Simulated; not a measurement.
**What goes wrong in a band-gap calculation: RbBr (Fm-3m)**

How do typical input mistakes show in the output? The test case is RbBr (Fm-3m).

Program: an electronic-structure code. Level of theory: DFT, PBE, plane waves, PAW; PAW set soft_1. Results are calculated unless marked as measured.

The database entry behind the starting cell differs from later determinations by our own check (about 0.5 % short), so it need not match the best structure at ambient conditions.

### Step 1. Set-up

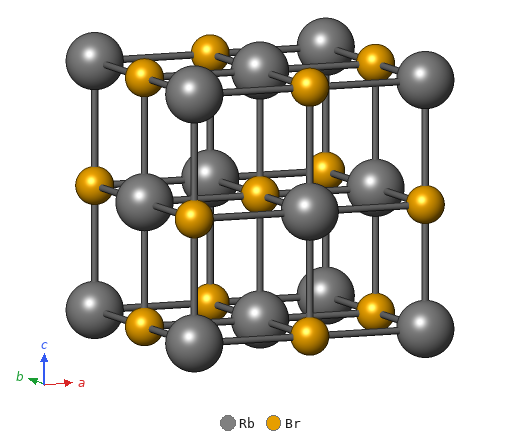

The starting structure, seen slightly off an axis (rubidium grey, bromine orange). This picture shows the conventional cell, with its axes. Some periodic images of atoms are drawn too.

The cell and positions come from the Crystallography Open Database and are kept as given unless a step says otherwise.

### Step 2. The sound run: PBE bands

Levels along a band path, at the cheap level, show where the edges lie and whether the meshes to come will hold them.

input.yaml

```yaml
crystal:
  lattice:
    - [0.0, 3.427, 3.427]
    - [3.427, 0.0, 3.427]
    - [3.427, 3.427, 0.0]
  atoms:
    - { symbol: Rb, position: [0.0, 0.0, 0.0] }
    - { symbol: Br, position: [0.5, 0.5, 0.5] }
kpoints:
  mp_grid: { grid: [6, 6, 6] }
  band_path:
    path:
      - [[0.0, 0.0, 0.0], [0.5, 0.0, 0.5], [0.625, 0.25, 0.625]]
      - [[0.375, 0.375, 0.75], [0.0, 0.0, 0.0], [0.5, 0.5, 0.5], [0.5, 0.25, 0.75], [0.5, 0.0, 0.5]]
    npoints: 10
hamiltonian:
  xc: pbe
  pseudopotentials: { kind: paw, paw: { folder: soft_1 } }
scf:
  occupations: { method: fermi_dirac, width: 0.02 }
  n_extra_bands: 4
output:
  eigenvalues: true
```

On the command line:

```bash
$ dft run input.yaml --threads 24 --pin off --max-ram 82944MiB --backend cuda --events-out ev --progress --plain --runs-dir out --devices 1 --max-vram 78GiB
```

Numbers of over 12 decimals in the logs are rounded to 6 here.

Log:

```text
scf.n_extra_bands = 4 over 8 filled bands (N_el = 16.0): the run solves 12 bands
GPUs: using 1 of 1 available (devices: 1).
Engine: dft, aarch64-unknown-linux-gnu
Pseudopotentials: kind: paw
Pseudopotential: Rb, paw, valence charge 9, recommended cutoff 420 eV (normal), soft_1/Rb.paw
Pseudopotential: Br, paw, valence charge 7, recommended cutoff 420 eV (normal), soft_1/Br.paw
Functional definition: PBE
  parameter kappa = 0.804
  parameter beta = 0.066725
  exchange = pbe_x(kappa = kappa, mu = beta*pi^2/3)
  correlation = pbe_c(beta = beta)
device memory: the entry about to start is reckoned to put 0.8 GiB on a device that reports 182.5 GiB free (of which the cap on the GPU budget leaves the run 78.0 GiB)
GPU FFT provider: cuFFT
GPU libraries: cuBLAS 13.8.1, cuFFT 12.4.0, cuSOLVER 12.3.2
GPU matrix products: emulated (plane waves: as basis.precision tells), large ones in fixed point in workspaces of 1.00 GiB
Crystal: 2 atoms, lattice volume = 80.496 Å³
Basis set: ecut = 420 eV, 1591 PW (Γ)
Bands: 12, of which v1, the nominal top of the filled ones, is band 8 counted from 1 (7 counted from 0)
Symmetry: 48 space group operations
Space group: Fm-3m (ITA 225), of the structure as read, at distance tolerance 4.3e-5 Å
k-points: 16 of 216
Non-local potential: Rb, projectors of the file, l = 0: 3, l = 1: 2, l = 2: 2
Non-local potential: Br, projectors of the file, l = 0: 2, l = 1: 2, l = 2: 2
PAW form: soft (Blöchl's): semilocal exchange-correlation on the pseudo side does not see the compensation charge
PAW one-centre angular grid: Rb, 110 points (default); XC on 64 Gauss nodes
PAW one-centre angular grid: Br, 110 points (default); XC on 64 Gauss nodes
Initial density: superposition of atomic densities (chi_scale 0.1, normalization cell, long waves kept (reshape's long-wave potential 0.00 eV rms))
Initial wavefunctions: pseudopotential atomic-orbital guess
GPU buffer pool allocated for 46656 grid points (all kernels)
GPU transforms: local potential and band sums: pruned to the plane-wave sphere, on 36×36×36
Functional: x = pbe(κ = 0.804, μ = 0.219515), c = pbe(β = 0.066725)
SCF iter   1: F=—  HF=-6054.613811 eV  |F-HF|=—  |Δ(HF+E_count)|=         —  Δρ=2.89e-2  dr2=1.32e0  ethr=3.10e-3  ⟨swp⟩=6.9  Hψ=1306  notcnv=0
preconditioner: auto → none  [insulator: Δε(μ)=3.322 eV  Ē_g=13.279 eV  σ=0.020 eV  W_gap=1.00  n_scr=14 (ndim 8)  ℏωp=15.5 eV  f_vac=0.000  D(μ)=0.00/eV (n_scr^D=0)  ε∞_Penn≈2.4]
SCF iter   2: F=—  HF=-6054.081723 eV  |F-HF|=—  |Δ(HF+E_count)|=   5.32e-1  Δρ=7.45e-3  dr2=7.22e-2  ethr=3.10e-3  ⟨swp⟩=3.0  Hψ=570  notcnv=0
SCF iter   3: F=—  HF=-6054.077538 eV  |F-HF|=—  |Δ(HF+E_count)|=   4.18e-3  Δρ=3.38e-3  dr2=9.97e-3  ethr=4.51e-4  ⟨swp⟩=2.0  Hψ=304  notcnv=0
SCF iter   4: F=—  HF=-6054.083604 eV  |F-HF|=—  |Δ(HF+E_count)|=   6.07e-3  Δρ=9.30e-4  dr2=1.00e-3  ethr=6.23e-5  ⟨swp⟩=2.8  Hψ=321  notcnv=0
SCF iter   5: F=—  HF=-6054.084544 eV  |F-HF|=—  |Δ(HF+E_count)|=   9.40e-4  Δρ=1.11e-4  dr2=1.32e-5  ethr=6.28e-6  ⟨swp⟩=2.3  Hψ=368  notcnv=0
SCF iter   6: F=—  HF=-6054.084604 eV  |F-HF|=—  |Δ(HF+E_count)|=   6.01e-5  Δρ=1.23e-5  dr2=1.88e-7  ethr=8.25e-8  ⟨swp⟩=2.0  Hψ=350  notcnv=0
SCF iter   7: F=-6054.084604 eV  HF=-6054.084604 eV  |F-HF|=6.67e-10  |Δ(HF+E_count)|=   4.47e-8  Δρ=1.42e-6  dr2=2.44e-9  ethr=6.25e-10  ⟨swp⟩=5.4  Hψ=786  notcnv=0
SCF 1 converged in 7 iterations: F = -6054.084604 eV  dr2 = 2.44e-9
[...]
device memory: the entry about to start is reckoned to put 1.1 GiB on a device that reports 182.4 GiB free (of which the cap on the GPU budget leaves the run 78.0 GiB)
NSCF: frozen V_eff on 62 k-points, pencils in batches of 32, up to order 56
SCF converged after 7 iterations
Free energy (F): -6054.084604 eV
Harris-Foulkes:  -6054.084604 eV  (|F-HF|=6.67e-10)
Internal energy: -6054.084604 eV  (E = F + TS)
E sigma→0 (E₀):  -6054.084604 eV
Fermi energy:    3.441814 eV
--- Per-component energies (eV) ---
  E_band       = -106.747932
  E_kinetic    = 313.997497
  E_local      = -782.292838  (includes V_loc(G=0)·N_el)
  E_nonlocal   = 238.889052
  E_hartree    = 203.875016
  E_xc         = -322.287878
  E_vxc        = -239.746492  (∫ρ·V_xc dr)
  E_paw        = -4935.925987  (= ΣΔE_a)
  E_vpaw       = -45.345463  (= ΣTr[D̂ρ^β])
  E_aug_tail   = -0.000018  (compensation charges beyond the density's cutoff)
  E_ewald      = -770.339449
  E_smearing   = -0.000000  (= −TS)
  E_closure    = 0.000000  (closes the sum)
  Σ components = -6054.084604   (vs F -6054.084604, Δ=0.00e0)
--- Band table (eV; the first three rows and the last of 16) ---
  k-point 0: bands = [... 4 lower, -7.2438, 1.2458, 1.2458, 1.2458, 5.6103, 8.5285, 8.5285, 8.5285]
  k-point 1: bands = [... 4 lower, -7.2317, 0.9423, 1.1514, 1.1514, 6.2505, 8.3946, 8.8561, 8.8561]
  k-point 2: bands = [... 4 lower, -7.2078, 0.4610, 0.9747, 0.9747, 7.4980, 8.5512, 9.7688, 9.7688]
  k-point 15: bands = [... 4 lower, -7.2480, 0.8302, 0.8340, 0.9835, 7.5578, 9.1163, 9.2310, 10.1919]
```

Wall time 2 s (1 × NVIDIA GB200 (shared by 2 runs) with 24 threads of Arm Neoverse V2, shared host); peak memory 0.97 GiB.

Numbers from this step:

- filled bands: 8
- gap: 4.364 eV
- valence top at: Γ
- conduction bottom at: Γ
- least direct gap: 4.364 eV

The gap is direct, at Γ.

### Step 3. Faulty input 1

input.yaml, the sections that differ from step 2:

```yaml
kpoints:
  mp_grid: { grid: [6, 6, 6] }
  band_path:
    path:
      - [0.0, 0.0, 0.0]
      - [0.5, 0.0, 0.5]
      - [0.625, 0.25, 0.625]
      - [0.375, 0.375, 0.75]
      - [0.5, 0.5, 0.5]
      - [0.5, 0.25, 0.75]
    npoints: 1
scf:
  occupations: { method: fermi_dirac, width: 1.0 }
  n_extra_bands: 12
# crystal, hamiltonian, output: as in step 2
```

Log:

```text
[...]
GPUs: using 1 of 1 available (devices: 1).
[...]
GPU FFT provider: cuFFT
GPU libraries: cuBLAS 13.8.1, cuFFT 12.4.0, cuSOLVER 12.3.2
[...]
Crystal: 2 atoms, lattice volume = 80.496 Å³
Basis set: ecut = 420 eV, 1591 PW (Γ)
Bands: 20, of which v1, the nominal top of the filled ones, is band 8 counted from 1 (7 counted from 0)
[... 1 set-up line left out ...]
[...]
k-points: 16 of 216
[...]
GPU buffer pool allocated for 46656 grid points (all kernels)
[...]
SCF iter   1: F=—  HF=-6055.144914 eV  |F-HF|=—  |Δ(HF+E_count)|=         —  Δρ=3.24e-2  dr2=1.86e0  ethr=3.10e-3  ⟨swp⟩=8.7  Hψ=1856  notcnv=0
[...]
SCF iter   6: F=-6054.405963 eV  HF=-6054.405963 eV  |F-HF|=3.30e-9  |Δ(HF+E_count)|=   3.10e-6  Δρ=4.08e-6  dr2=1.66e-8  ethr=6.25e-10  ⟨swp⟩=4.9  Hψ=1808  notcnv=0
SCF 1 converged in 6 iterations: F = -6054.405963 eV  dr2 = 1.66e-8
[...]
NSCF: frozen V_eff on 6 k-points
SCF converged after 6 iterations
Free energy (F): -6054.405963 eV
[...]
Internal energy: -6052.991674 eV  (E = F + TS)
E sigma→0 (E₀):  -6053.698818 eV
Entropy (-TS):   -1.414289 eV (-707.145 meV/atom)
Fermi energy:    4.309274 eV
[...]
--- Band table (eV; the first three rows and the last of 16) ---
  k-point 0: bands = [... 4 lower, -7.1640, 1.0307, 1.0307, 1.0307, 5.4876, 8.4856, 8.4856, 8.4856, ... 8 higher]
  k-point 1: bands = [... 4 lower, -7.1553, 0.7376, 0.9395, 0.9395, 6.1195, 8.3175, 8.8139, 8.8139, ... 8 higher]
  k-point 2: bands = [... 4 lower, -7.1379, 0.2696, 0.7684, 0.7684, 7.3617, 8.4248, 9.7306, 9.7306, ... 8 higher]
  k-point 15: bands = [... 4 lower, -7.1718, 0.6329, 0.6349, 0.7818, 7.4485, 9.0593, 9.0902, 10.1641, ... 8 higher]
```

The job ended after 2.1 s (1 × NVIDIA GB200 (shared by 2 runs) with 24 threads; peak memory 1 GiB; 1.8 s of CPU time).

It printed:

```
Fermi energy     : 4.309 eV
gap              : 4.457 eV
least direct gap : 4.457 eV
```

**Question.** What is the fault?

The run ended normally, though the input holds a fault or crude settings.

The fault: smearing of electronvolts. Such a width moves electrons across the gap and changes the density. The gap by band count reads 4.46 eV against 4.36 eV.

### Step 4. Faulty input 2

input.yaml: that of step 3 with these lines changed.

```diff
@@ -23,5 +23,8 @@
 scf:
-  occupations: { method: fermi_dirac, width: 1.0 }
-  n_extra_bands: 12
+  occupations: { method: fermi_dirac, width: 0.02 }
+  n_extra_bands: 4
+  max_iter: 60
 output:
   eigenvalues: true
+basis:
+  ecutwfc: 80
```

Log:

```text
Warning: basis.ecutwfc = 80 eV is below the records' recommended 420 eV, and the density's cutoff is lower with it unless basis.ecutrho_ratio is high enough to keep the records' density cutoff: compare with a run at a higher cutoff
Warning: basis.ecutrho_ratio 4 (ecutrho = 320 eV, dense FFT grid 15×15×15): the grid does not resolve the core-correction charge of Br (measure 2.77 e/Å^2.5), Rb (0.62); warned from 0.08. The energy and each atom's force then go with where the atoms sit on the grid: [figures from the program's tests cut] If this deck is also warned that a cutoff or its ratio is below what is recommended, mend that before anything bel [...]
[...]
GPUs: using 1 of 1 available (devices: 1).
[...]
GPU FFT provider: cuFFT
GPU libraries: cuBLAS 13.8.1, cuFFT 12.4.0, cuSOLVER 12.3.2
[...]
Crystal: 2 atoms, lattice volume = 80.496 Å³
Basis set: ecut = 80 eV, 137 PW (Γ)
Bands: 12, of which v1, the nominal top of the filled ones, is band 8 counted from 1 (7 counted from 0)
[... 1 set-up line left out ...]
[...]
k-points: 16 of 216
[...]
GPU buffer pool allocated for 3375 grid points (all kernels)
[...]
SCF iter   1: F=—  HF=-6034.336248 eV  |F-HF|=—  |Δ(HF+E_count)|=         —  Δρ=8.56e-2  dr2=4.66e0  ethr=3.10e-3  ⟨swp⟩=5.3  Hψ=1023  notcnv=0
[...]
SCF iter   7: F=-6033.296676 eV  HF=-6033.296676 eV  |F-HF|=2.50e-9  |Δ(HF+E_count)|=   1.68e-8  Δρ=1.29e-6  dr2=3.23e-9  ethr=5.04e-10  ⟨swp⟩=1.0  Hψ=560  notcnv=0
SCF 1 converged in 7 iterations: F = -6033.296676 eV  dr2 = 3.23e-9
[...]
SCF converged after 7 iterations
Free energy (F): -6033.296676 eV
[...]
Internal energy: -6033.296676 eV  (E = F + TS)
E sigma→0 (E₀):  -6033.296676 eV
Fermi energy:    3.633297 eV
[...]
--- Band table (eV; the first three rows and the last of 16) ---
  k-point 0: bands = [... 4 lower, -7.8427, 1.1194, 1.1194, 1.1194, 5.9367, 8.7170, 8.7170, 8.7170]
  k-point 1: bands = [... 4 lower, -7.5968, 0.9701, 1.1571, 1.1571, 6.5921, 8.5697, 9.0708, 9.0708]
  k-point 2: bands = [... 4 lower, -7.6331, 0.4360, 0.9492, 0.9492, 7.9226, 8.7069, 9.9834, 9.9834]
  k-point 15: bands = [... 4 lower, -7.3934, 0.8541, 1.0449, 1.1555, 7.7079, 9.2026, 9.6831, 10.7925]
```

It took 1.4 s on 1 × NVIDIA GB200 (shared by 2 runs) with 24 threads; peak memory 0.99 GiB.

It printed:

| Property | Result |
| --- | --- |
| Fermi energy | 3.633 eV |
| gap | 4.659 eV |
| least direct gap | 4.817 eV |

Q: What is the fault?

The run ended normally, though the input holds a fault or crude settings.

The fault: cutoff far too low. The basis can't hold the pseudo-orbitals, so levels and energy are far off. The gap by band count reads 4.66 eV against 4.36 eV.

### Step 5. Faulty input 3

input.yaml: that of step 4 with these lines changed.

```diff
@@ -23,3 +23,3 @@
 scf:
-  occupations: { method: fermi_dirac, width: 0.02 }
+  occupations: { method: fermi_dirac, width: 0.05 }
   n_extra_bands: 4
@@ -28,3 +28,2 @@
   eigenvalues: true
-basis:
-  ecutwfc: 80
+total_charge: -1
```

Log:

```text
[...]
GPUs: using 1 of 1 available (devices: 1).
[...]
GPU FFT provider: cuFFT
GPU libraries: cuBLAS 13.8.1, cuFFT 12.4.0, cuSOLVER 12.3.2
[...]
Crystal: 2 atoms, lattice volume = 80.496 Å³
Basis set: ecut = 420 eV, 1591 PW (Γ)
Bands: 13, of which v1, the nominal top of the filled ones, is band 9 counted from 1 (8 counted from 0)
[... 1 set-up line left out ...]
[...]
k-points: 16 of 216
[...]
GPU buffer pool allocated for 46656 grid points (all kernels)
[...]
SCF iter   1: F=—  HF=-6048.664604 eV  |F-HF|=—  |Δ(HF+E_count)|=         —  Δρ=4.63e-2  dr2=3.49e0  ethr=3.10e-3  ⟨swp⟩=7.5  Hψ=1310  notcnv=0
[...]
SCF iter   7: F=-6047.477200 eV  HF=-6047.477200 eV  |F-HF|=2.19e-10  |Δ(HF+E_count)|=   2.63e-8  Δρ=1.02e-6  dr2=7.00e-10  ethr=5.88e-10  ⟨swp⟩=5.1  Hψ=870  notcnv=0
SCF 1 converged in 7 iterations: F = -6047.477200 eV  dr2 = 7.00e-10
[...]
SCF converged after 7 iterations
Free energy (F): -6047.477200 eV
[...]
Internal energy: -6047.468733 eV  (E = F + TS)
E sigma→0 (E₀):  -6047.472966 eV
Entropy (-TS):   -0.008467 eV (-4.233 meV/atom)
Fermi energy:    6.731416 eV
[...]
--- Band table (eV; the first three rows and the last of 16) ---
  k-point 0: bands = [... 5 lower, 0.8334, 0.8334, 0.8334, 4.6152, 7.8229, 7.8229, 7.8229, 8.9252]
  k-point 1: bands = [... 5 lower, 0.4879, 0.7349, 0.7349, 5.2837, 7.5639, 8.1569, 8.1569, 9.3290]
  k-point 2: bands = [... 5 lower, -0.0363, 0.5512, 0.5512, 6.5037, 7.6281, 9.0876, 9.0876, 10.3110]
  k-point 15: bands = [... 5 lower, 0.3631, 0.3957, 0.5386, 6.6220, 8.2424, 8.4390, 9.6504, 10.8135]
```

Elapsed: 1.4 s, on 1 × NVIDIA GB200 (shared by 2 runs) with 24 threads; peak memory 1 GiB.

It printed:

- Fermi energy: 6.731 eV

What is the fault?

The run ended normally, though the input holds a fault or crude settings.

The fault: a charged cell. The added or removed charge fills or empties states, and the cell is no longer the neutral crystal; it is another system.

### Step 6. Faulty input 4

input.yaml: that of step 5 with these lines changed.

```diff
@@ -23,7 +23,6 @@
 scf:
-  occupations: { method: fermi_dirac, width: 0.05 }
+  occupations: { method: fixed }
   n_extra_bands: 4
-  max_iter: 60
+  max_iter: 2
 output:
   eigenvalues: true
-total_charge: -1
```

Log:

```text
scf.n_extra_bands = 4 over 8 filled bands (N_el = 16.0): the run solves 12 bands
GPUs: using 1 of 1 available (devices: 1).
[... 9 set-up lines left out ...]
device memory: the entry about to start is reckoned to put 0.8 GiB on a device that reports 173.7 GiB free (of which the cap on the GPU budget leaves the run 78.0 GiB)
GPU FFT provider: cuFFT
GPU libraries: cuBLAS 13.8.1, cuFFT 12.4.0, cuSOLVER 12.3.2
GPU matrix products: emulated (plane waves: as basis.precision tells), large ones in fixed point in workspaces of 1.00 GiB
Crystal: 2 atoms, lattice volume = 80.496 Å³
Basis set: ecut = 420 eV, 1591 PW (Γ)
Bands: 12, of which v1, the nominal top of the filled ones, is band 8 counted from 1 (7 counted from 0)
[... 2 set-up lines left out ...]
k-points: 16 of 216
[... 7 set-up lines left out ...]
GPU buffer pool allocated for 46656 grid points (all kernels)
GPU transforms: local potential and band sums: pruned to the plane-wave sphere, on 36×36×36
[... 1 set-up line left out ...]
SCF iter   1: F=—  HF=-6054.614074 eV  |F-HF|=—  |Δ(HF+E_count)|=         —  Δρ=2.90e-2  dr2=1.32e0  ethr=3.10e-3  ⟨swp⟩=7.7  Hψ=2574  notcnv=0
preconditioner: auto → none  [insulator: Δε(μ)=3.323 eV  Ē_g=13.279 eV  n_scr=14 (ndim 8)  ℏωp=15.5 eV  f_vac=0.000  ε∞_Penn≈2.4]
SCF iter   2: F=—  HF=-6054.081749 eV  |F-HF|=—  |Δ(HF+E_count)|=   5.32e-1  Δρ=7.50e-3  dr2=7.28e-2  ethr=3.10e-3  ⟨swp⟩=7.8  Hψ=1792  notcnv=0
Error: did not converge after 2 iterations: dr2 = 7.28e-2 (threshold 1.00e-7), under the density mixer `msr1`, which `scf.mixing.algorithm: auto` chose by the deck's other keys (type `scf.mixing.algorithm: msr1` to keep it); at k-index 0, counted from 0 in this SCF's own list of k-points, the highest band that the last eigensolve's fill by count filled, 1.004091 eV, and the lowest that it left empty, 5.320557 eV, lay [...]
```

It took 0.74 s on 1 × NVIDIA GB200 (shared by 2 runs) with 24 threads; peak memory 0.93 GiB.

What is wrong here?

The run stopped without converging, so none of its numbers is a property of the system.

The program's message: “Error: did not converge after 2 iterations: dr2 = 7.28e-2 (threshold 1.00e-7), under the density mixer `msr1`, which `scf.mixing.algorithm: auto` chose by the deck's other keys (type `scf.mixing.algor …”

The fault: too few SCF iterations. The loop ends before the density is self-consistent.

### Step 7. Outcome

```json
{
  "sound run": "gap 4.36 eV",
  "smearing of electronvolts": "converged, gap 4.46 eV",
  "cutoff far too low": "converged, gap 4.66 eV",
  "a charged cell": "converged",
  "too few SCF iterations": "not converged"
}
```

In words: 2 of the 4 faulty inputs ran to the end and printed a gap: a normal exit is no proof of a sound input, and warnings, forces and pressure in the log are worth a look.

[Paths, hosts, dates, memory and timing lines, banners, echoed tables and standing remarks are left out of the program output.]

[Logs are printed without paths, hosts, clocks, repeated set-up lines and the standing remarks that a program may print on its own settings, such as how far it seeks lower states.]

[Runs of the session that timed out or met a known fault of the program may be left out.]

[Cells called generated may have been cut or substituted from an entry of the Crystallography Open Database or the Materials Project.]

[Hosts, paths, dates, database ids (printed as entryN), source tags and the programs' standing remarks are cut or masked in the printed files.]
